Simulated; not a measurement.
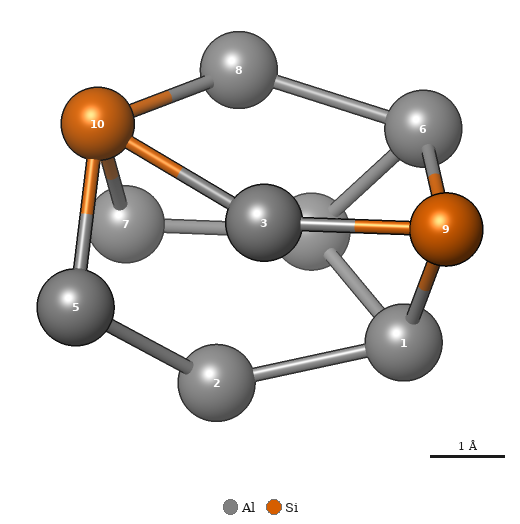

*The structure as given in the input (ball-and-stick view, seen on its broad side; atoms are numbered from 1 in the order of the input). Sticks mark near contacts.*

Bond lengths as drawn: Al–Al 2.60 to 2.65 Å and Al–Si 2.47 to 2.66 Å.

# Single-point calculation of Al8Si2

Al8Si2, multiplicity 3, computed with UKS r2SCAN-D4/def2-SVP.

The geometry comes from this level: PBE-D4/def2-SVP.

Input file
```yaml
crystal:
  periodic: [false, false, false]
  atoms:
    - {symbol: Al, position_ang: [-1.301970, -0.227086, -2.149930]}
    - {symbol: Al, position_ang: [-0.117581, -2.104504, -0.771146]}
    - {symbol: Al, position_ang: [0.947908, 0.392087, -0.514818]}
    - {symbol: Al, position_ang: [-2.004454, -0.219403, 0.363650]}
    - {symbol: Al, position_ang: [2.200341, -1.937501, 0.456335]}
    - {symbol: Al, position_ang: [-1.392740, 2.165401, -0.459434]}
    - {symbol: Al, position_ang: [-0.181270, -1.370866, 1.809695]}
    - {symbol: Al, position_ang: [-0.201547, 1.349230, 1.759785]}
    - {symbol: Si, position_ang: [0.084576, 1.836548, -2.416833]}
    - {symbol: Si, position_ang: [1.966756, 0.116103, 1.922696]}
basis:
  gaussian: {orbitals: def2-SVP, initial_orbitals: start.molden}
magnetization: {spin_polarized: true, initial_magnetization: 2}
hamiltonian: {xc: r2scan, dispersion: d4}
scf: {omitted_lower_state_checks: [starts]}
output: {orbitals: {seedname: orbitals}}
```

Hardware: 4 threads of INTEL XEON PLATINUM @ 2.10GHz, 23 GiB of memory available, shared host.

Command:
```bash
dft run in.yaml --threads 4 --pin off --events-out ev --progress --plain --max-ram 6963MiB
```

The program's output
```
Functional definition: r2SCAN
  name "r2SCAN"
  cite "Furness, Kaplan, Ning, Perdew & Sun, J. Phys. Chem. Lett. 11, 8208 (2020) doi:10.1021/acs.jpclett.0c02405"
  cite "Furness, Kaplan, Ning, Perdew & Sun, J. Phys. Chem. Lett. 11, 9248 (2020) doi:10.1021/acs.jpclett.0c03077"
  parent r2scan
  parameter k0 = 0.174
  parameter k1 = 0.065
  parameter a1 = 4.9479
  exchange = r2scan_x(k0 = k0, k1 = k1, a1 = a1)
  correlation = r2scan_c
these checks for a lower state are left out or cut short: starts
1936 factors; their error is unknown
mean field evaluation 1: about -68503.1237 eV, gradient 3.2e0 eV
mean field evaluation 2: about -68503.1984 eV, gradient 1.5e-1 eV
mean field evaluation 4: about -68503.0268 eV, gradient 1.6e-2 eV
mean field evaluation 8: about -68503.0268 eV, gradient 2.3e-5 eV
mean field evaluation 16: about -68503.0268 eV, gradient 1.1e-5 eV
mean field -68503.02681274 eV, -2517.4398023488 hartree, gradient 6.8e-6 eV, S^2 2.095071; 0 other end points of the search recorded, 0 dependent functions left out
reference -68503.02683166 eV, -2517.4398030443 hartree; 67, 65 occupied and 113, 115 virtual orbitals, 1936 factors
Total energy: -68503.20308923 eV, -2517.4462803904 hartree
Checks for a lower state left out: starts
```

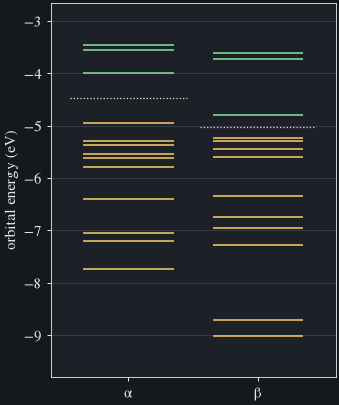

*Orbital energies near the frontier for α and β spins; the dotted line parts filled from empty levels, and levels within 0.02 eV of each other stand side by side.*

α: highest filled −4.94 eV, lowest empty −4.00 eV, 0.94 eV apart; β: highest filled −5.24 eV, lowest empty −4.80 eV, 0.44 eV apart.

Results in brief

```tsv
quantity	value
outcome	converged
total energy	−68503.2031 eV
mean-field energy	−68503.0268 eV
dispersion energy	−0.1763 eV
⟨S²⟩	2.095
SCF solution under orbital rotations	stable
HOMO (either spin)	−4.94 eV
LUMO (either spin)	−4.80 eV
wall time	45 s (CPU time 2.9 min)
peak memory	0.9 GiB
```

Hardware: 4 threads of Intel Xeon Platinum 8581C. The machine was shared, and the program was a development build.
